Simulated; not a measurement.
## Molecular dynamics, with input and output: C$_{2}$H$_{5}$AlO (part 1 of 2)

The run: molecular dynamics of C$_{2}$H$_{5}$AlO, SMILES OC=[CH][AlH2]. Method and program: UKS revPBE-d3bjatm/6-31G*.

The geometry comes from this level: PBE0-D4/def2-TZVP. Figures and captions count atoms from 1; the log counts them from 0 in places.

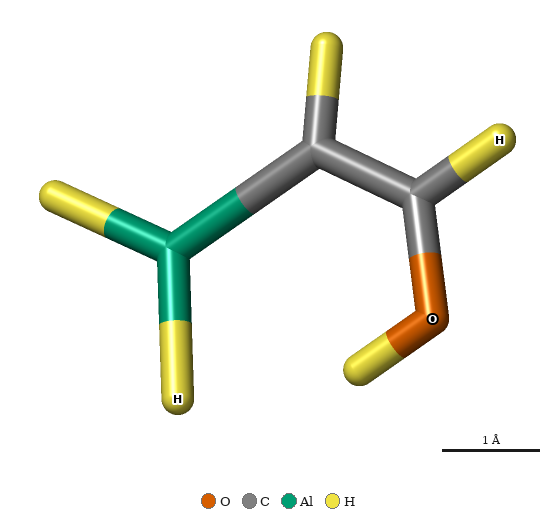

The structure as given in the input (stick view, seen at a tilt). Sticks mark near contacts.

Input
```yaml
crystal:
  periodic: [false, false, false]
  atoms:
    - {symbol: O, position_ang: [-0.118207, 1.665030, -0.840646]}
    - {symbol: C, position_ang: [0.517935, 1.185419, 0.237716]}
    - {symbol: C, position_ang: [0.492766, -0.076507, 0.700984]}
    - {symbol: Al, position_ang: [-0.499375, -1.487313, -0.127649]}
    - {symbol: H, position_ang: [-0.621216, 0.951695, -1.261743]}
    - {symbol: H, position_ang: [1.083706, 1.984972, 0.712333]}
    - {symbol: H, position_ang: [1.090077, -0.229629, 1.595990]}
    - {symbol: H, position_ang: [-1.316565, -1.062935, -1.437404]}
    - {symbol: H, position_ang: [-0.540521, -2.976832, 0.403319]}
basis:
  gaussian: {orbitals: "6-31G*"}
magnetization: {spin_polarized: true, initial_magnetization: 0}
hamiltonian: {xc: {name: revPBE}, dispersion: d3bjatm}
md: {timestep: 0.5 fs, n_steps: 20, ensemble: nvt_langevin, temperature: 300, initial_velocities: maxwell_boltzmann, friction: 0.01, seed: 970}
```

Launched with:
```bash
dft run in.yaml --threads 2 --pin off --events-out ev --progress --plain --max-ram 4352MiB
```

Log
```
Functional definition: revPBE
  name "revPBE"
  cite "Zhang & Yang, Phys. Rev. Lett. 80, 890 (1998) doi:10.1103/PhysRevLett.80.890"
  cite "Perdew, Burke & Ernzerhof, Phys. Rev. Lett. 77, 3865 (1996) doi:10.1103/PhysRevLett.77.3865"
  parameter kappa = 1.245
  parameter beta = 0.06672455060314922
  exchange = pbe_x(kappa = kappa, mu = beta*pi^2/3)
  correlation = pbe_c(beta = beta)
893 factors; their error is unknown
mean field evaluation 1: about -10787.5018 eV, gradient 4.0e1 eV
mean field evaluation 2: about -10758.2879 eV, gradient 7.3e1 eV
mean field evaluation 4: about -10794.2289 eV, gradient 1.3e1 eV
mean field evaluation 8: about -10795.1052 eV, gradient 1.5e-1 eV
mean field evaluation 16: about -10795.0498 eV, gradient 3.0e-4 eV
mean field -10795.04982653 eV, -396.7107639773 hartree, gradient 1.5e-5 eV, S^2 0.000000; 0 other end points of the search recorded, 0 dependent functions left out
the calculation of the forces begins
reference -10795.04987614 eV, -396.7107658005 hartree; 19, 19 occupied and 55, 55 virtual orbitals, 893 factors
md step     0: t =     0.00 fs  T =   266.7 K  F+E_penalty+E_count = -10795.45330608 eV  E_kin = 0.310224 eV  (31 SCF iters)
these checks for a lower state are left out or cut short: starts, cluster_reference, orbital_swaps, neighbouring_geometries, increment
893 factors; their error is unknown
mean field -10795.02424047 eV, -396.7098237069 hartree, gradient 1.2e-5 eV, S^2 0.000000; 0 other end points of the search recorded, 0 dependent functions left out
[... from here on the field's lines of each further geometry are left out, up to the last ...]
md step     1: t =     0.50 fs  T =   246.3 K  F+E_penalty+E_count = -10795.42784798 eV  E_kin = 0.286526 eV  (34 SCF iters)
md step     2: t =     1.00 fs  T =   211.5 K  F+E_penalty+E_count = -10795.39358137 eV  E_kin = 0.245989 eV  (34 SCF iters)
md step     3: t =     1.50 fs  T =   182.1 K  F+E_penalty+E_count = -10795.36867367 eV  E_kin = 0.211803 eV  (34 SCF iters)
md step     4: t =     2.00 fs  T =   181.0 K  F+E_penalty+E_count = -10795.36618316 eV  E_kin = 0.210596 eV  (33 SCF iters)
md step     5: t =     2.50 fs  T =   188.7 K  F+E_penalty+E_count = -10795.38383140 eV  E_kin = 0.219464 eV  (34 SCF iters)
md step     6: t =     3.00 fs  T =   212.6 K  F+E_penalty+E_count = -10795.40967251 eV  E_kin = 0.247270 eV  (34 SCF iters)
md step     7: t =     3.50 fs  T =   237.2 K  F+E_penalty+E_count = -10795.43025639 eV  E_kin = 0.275964 eV  (34 SCF iters)
md step     8: t =     4.00 fs  T =   246.0 K  F+E_penalty+E_count = -10795.43483997 eV  E_kin = 0.286190 eV  (34 SCF iters)
md step     9: t =     4.50 fs  T =   233.9 K  F+E_penalty+E_count = -10795.42062334 eV  E_kin = 0.272056 eV  (34 SCF iters)
md step    10: t =     5.00 fs  T =   212.2 K  F+E_penalty+E_count = -10795.39393881 eV  E_kin = 0.246821 eV  (34 SCF iters)
md step    11: t =     5.50 fs  T =   183.1 K  F+E_penalty+E_count = -10795.36348698 eV  E_kin = 0.213035 eV  (34 SCF iters)
md step    12: t =     6.00 fs  T =   172.6 K  F+E_penalty+E_count = -10795.33713988 eV  E_kin = 0.200827 eV  (34 SCF iters)
md step    13: t =     6.50 fs  T =   164.1 K  F+E_penalty+E_count = -10795.31984068 eV  E_kin = 0.190849 eV  (34 SCF iters)
md step    14: t =     7.00 fs  T =   157.0 K  F+E_penalty+E_count = -10795.31521193 eV  E_kin = 0.182680 eV  (34 SCF iters)
md step    15: t =     7.50 fs  T =   162.8 K  F+E_penalty+E_count = -10795.32279274 eV  E_kin = 0.189428 eV  (34 SCF iters)
md step    16: t =     8.00 fs  T =   169.9 K  F+E_penalty+E_count = -10795.33812210 eV  E_kin = 0.197600 eV  (34 SCF iters)
md step    17: t =     8.50 fs  T =   190.5 K  F+E_penalty+E_count = -10795.35609761 eV  E_kin = 0.221572 eV  (34 SCF iters)
md step    18: t =     9.00 fs  T =   205.4 K  F+E_penalty+E_count = -10795.36635898 eV  E_kin = 0.238955 eV  (33 SCF iters)
md step    19: t =     9.50 fs  T =   202.9 K  F+E_penalty+E_count = -10795.35740137 eV  E_kin = 0.236032 eV  (34 SCF iters)
the calculation of the forces begins
reference -10794.92995409 eV, -396.7063587463 hartree; 19, 19 occupied and 55, 55 virtual orbitals, 893 factors
893 factors; their error is unknown
mean field evaluation 192: about -10794.9807 eV, gradient 3.3e-2 eV
mean field -10794.92990490 eV, -396.7063569387 hartree, gradient 1.4e-5 eV, S^2 0.000000; 1 other end points of the search recorded, 0 dependent functions left out
the calculation of the forces begins
reference -10794.92995409 eV, -396.7063587463 hartree; 19, 19 occupied and 55, 55 virtual orbitals, 893 factors
md step    20: t =    10.00 fs  T =   185.9 K  F+E_penalty+E_count = -10795.32733887 eV  E_kin = 0.216246 eV  (33 SCF iters)
```

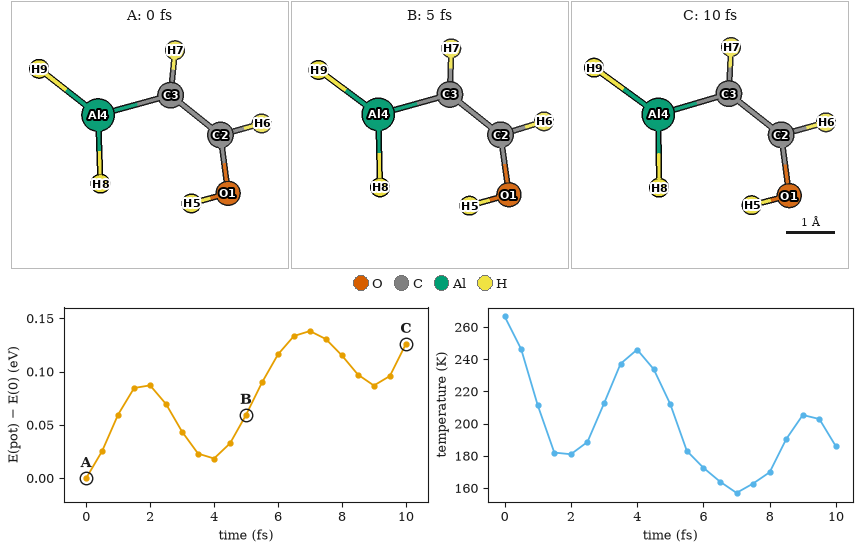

Frames of the molecular dynamics (ball-and-stick, seen at a tilt) above the curves, on which the letters mark them. The trajectory kept here has 21 frames over 10 fs. The temperature starts at 267 K, ranges from 157 to 267 K and averages 182 K over the second half. The potential energy ends 0.126 eV above its first value. After an unweighted best fit of the last frame on the first, the root-mean-square displacement is 0.08 Å.

```
Total energy: -10795.32738806 eV, -396.7209641753 hartree
Atom 0 at    -0.101019     1.714315    -0.862359 Å, force     1.487931     0.573321     1.609317 eV/Å
Atom 1 at     0.537570     1.190089     0.257118 Å, force     0.148023    -0.335987     0.087781 eV/Å
Atom 2 at     0.459433    -0.103401     0.779509 Å, force     0.131306     0.985956    -0.511716 eV/Å
Atom 3 at    -0.497112    -1.492618    -0.164080 Å, force    -0.544501    -0.517158     0.587953 eV/Å
Atom 4 at    -0.622429     1.014519    -1.243555 Å, force    -1.001340    -1.221488    -0.678955 eV/Å
Atom 5 at     1.188400     1.989875     0.678124 Å, force    -0.411595    -0.316429    -0.044502 eV/Å
Atom 6 at     1.027568    -0.318243     1.716481 Å, force    -0.151887     0.390518    -0.588350 eV/Å
Atom 7 at    -1.413862    -0.956070    -1.399566 Å, force     0.183465    -0.152679    -0.055921 eV/Å
Atom 8 at    -0.656032    -3.031852     0.455780 Å, force     0.158598     0.593946    -0.405606 eV/Å
Dipole moment:     0.135525     0.017658     0.000898 e Å
```

Trajectory as extended XYZ (Å, eV, eV/Å), 21 frames, from step=0 to step=20
```
9
Properties=species:S:1:pos:R:3:forces:R:3 step=0 time_fs=0.0 energy=-10795.45331 temperature=266.7
O    -0.1182    1.6650   -0.8406    0.0658   1.1624  -0.3669
C     0.5179    1.1854    0.2377    0.1438   0.4945   0.0048
C     0.4928   -0.0765    0.7010   -0.0366  -0.9387   0.3202
Al   -0.4994   -1.4873   -0.1276   -0.0247  -0.1086   0.0075
H    -0.6212    0.9517   -1.2617   -0.3807  -0.6370  -0.2803
H     1.0837    1.9850    0.7123    0.1836   0.3323   0.1253
H     1.0901   -0.2296    1.5960    0.2014  -0.0865   0.3157
H    -1.3166   -1.0629   -1.4374   -0.1433   0.0444  -0.2175
H    -0.5405   -2.9768    0.4033   -0.0093  -0.2626   0.0910
9
Properties=species:S:1:pos:R:3:forces:R:3 step=1 time_fs=0.5 energy=-10795.42785 temperature=246.3
O    -0.1183    1.6665   -0.8429    0.6128   1.7230   0.1604
C     0.5185    1.1844    0.2392    0.0746   0.4506  -0.1265
C     0.4911   -0.0767    0.7050   -0.2212  -0.9326   0.0611
Al   -0.4984   -1.4885   -0.1289   -0.0825   0.0780  -0.0737
H    -0.6137    0.9675   -1.2574   -0.8541  -1.2850  -0.6681
H     1.0902    1.9786    0.7075    0.2273   0.4311   0.1821
H     1.0797   -0.2397    1.5956    0.3541  -0.0736   0.5102
H    -1.3233   -1.0528   -1.4358   -0.1047   0.0123  -0.1768
H    -0.5479   -2.9659    0.4044   -0.0064  -0.4038   0.1314
9
Properties=species:S:1:pos:R:3:forces:R:3 step=2 time_fs=1.0 energy=-10795.39358 temperature=211.5
O    -0.1182    1.6681   -0.8452    1.1013   2.1990   0.6350
C     0.5191    1.1836    0.2406    0.0247   0.4268  -0.2309
C     0.4894   -0.0768    0.7090   -0.3709  -0.9249  -0.1527
Al   -0.4975   -1.4897   -0.1303   -0.1385   0.2611  -0.1532
H    -0.6085    0.9804   -1.2545   -1.2625  -1.8419  -0.9982
H     1.0971    1.9733    0.7043    0.2428   0.4934   0.2088
H     1.0700   -0.2495    1.5970    0.4711  -0.0567   0.6545
H    -1.3304   -1.0431   -1.4347   -0.0633  -0.0201  -0.1330
H    -0.5552   -2.9561    0.4053   -0.0047  -0.5366   0.1697
9
Properties=species:S:1:pos:R:3:forces:R:3 step=3 time_fs=1.5 energy=-10795.36867 temperature=182.1
O    -0.1180    1.6699   -0.8475    1.4029   2.4231   0.9481
C     0.5195    1.1829    0.2420   -0.0165   0.3987  -0.3203
C     0.4876   -0.0770    0.7131   -0.4752  -0.9118  -0.3070
Al   -0.4967   -1.4909   -0.1316   -0.1928   0.4259  -0.2256
H    -0.6063    0.9884   -1.2542   -1.4852  -2.1409  -1.1702
H     1.1043    1.9684    0.7015    0.2471   0.5396   0.2248
H     1.0619   -0.2586    1.6000    0.5427  -0.0343   0.7348
H    -1.3375   -1.0341   -1.4347   -0.0189  -0.0520  -0.0855
H    -0.5631   -2.9478    0.4068   -0.0042  -0.6483   0.2010
9
Properties=species:S:1:pos:R:3:forces:R:3 step=4 time_fs=2.0 energy=-10795.36618 temperature=181.0
O    -0.1178    1.6725   -0.8495    1.4581   2.3072   1.0550
C     0.5199    1.1825    0.2433   -0.0434   0.3676  -0.3905
C     0.4858   -0.0777    0.7171   -0.5300  -0.8771  -0.4000
Al   -0.4961   -1.4922   -0.1330   -0.2482   0.5580  -0.2892
H    -0.6080    0.9908   -1.2560   -1.4625  -2.1005  -1.1356
H     1.1117    1.9645    0.6990    0.2343   0.5598   0.2274
H     1.0555   -0.2675    1.6047    0.5664  -0.0034   0.7447
H    -1.3449   -1.0264   -1.4359    0.0296  -0.0830  -0.0329
H    -0.5713   -2.9415    0.4093   -0.0041  -0.7285   0.2211
9
Properties=species:S:1:pos:R:3:forces:R:3 step=5 time_fs=2.5 energy=-10795.38383 temperature=188.7
O    -0.1173    1.6755   -0.8512    1.2893   1.9001   0.9673
C     0.5202    1.1824    0.2446   -0.0469   0.3346  -0.4241
C     0.4840   -0.0789    0.7210   -0.5343  -0.8160  -0.4307
Al   -0.4955   -1.4934   -0.1345   -0.2948   0.6583  -0.3296
H    -0.6134    0.9890   -1.2601   -1.2188  -1.7609  -0.9160
H     1.1194    1.9622    0.6974    0.1939   0.5395   0.2091
H     1.0498   -0.2753    1.6118    0.5445   0.0357   0.6843
H    -1.3521   -1.0195   -1.4364    0.0714  -0.1084   0.0081
H    -0.5794   -2.9367    0.4124   -0.0042  -0.7830   0.2316
9
Properties=species:S:1:pos:R:3:forces:R:3 step=6 time_fs=3.0 energy=-10795.40967 temperature=212.6
O    -0.1167    1.6791   -0.8526    0.9515   1.2740   0.7403
C     0.5207    1.1825    0.2460   -0.0421   0.3057  -0.4523
C     0.4822   -0.0802    0.7248   -0.5084  -0.7428  -0.4228
Al   -0.4951   -1.4943   -0.1361   -0.3341   0.7266  -0.3466
H    -0.6213    0.9830   -1.2671   -0.8059  -1.1978  -0.5573
H     1.1279    1.9609    0.6953    0.1380   0.4968   0.1829
H     1.0453   -0.2823    1.6195    0.4989   0.0776   0.5874
H    -1.3593   -1.0126   -1.4360    0.1062  -0.1295   0.0372
H    -0.5869   -2.9332    0.4163   -0.0041  -0.8106   0.2312
```

The run behind this (9 atoms in its input) took 45 s of wall time on 2 threads of Arm Neoverse V1. The host was shared, and the program was a development build.
